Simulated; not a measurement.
# Bands of NiO along high-symmetry lines by spin

NiO (space group Fm3̄m, No. 225), with a = 4.172 Å. Calculated with the PBE+U functional (a plane-wave cutoff of 588 eV and 12 × 12 × 12 k-points). The cell of 2 atoms carries a moment of 2.00 μB. Zero is the Fermi level, the same for both spins.

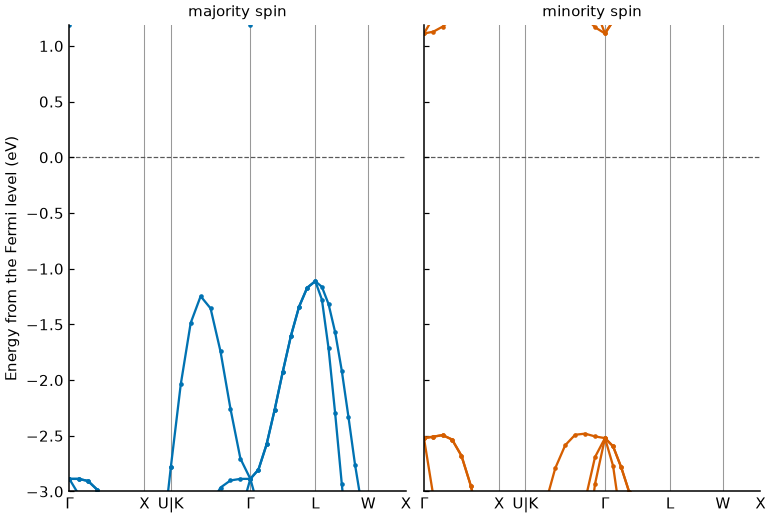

The majority spin has a gap of 2.30 eV at the Fermi level on these lines, from −1.11 to 1.19 eV. The minority spin has a gap of 3.59 eV at the Fermi level on these lines, from −2.48 to 1.11 eV. The bands are those of this one magnetic state; whether another order of the moments lies lower isn't tested here.

What the underlying runs cost (PBE+U, spin-polarised, NiO, 2 atoms, k-mesh 12×12×12, cutoff 588 eV), all on 4 threads of AMD EPYC 9R14 (Zen 4), shared host:

| run | dense mesh | wall time |
| --- | --- | --- |
| SCF | – | 3.8 s |
| SCF, dense-mesh levels and bands, from a saved state | 22×22×22 | 6 s |
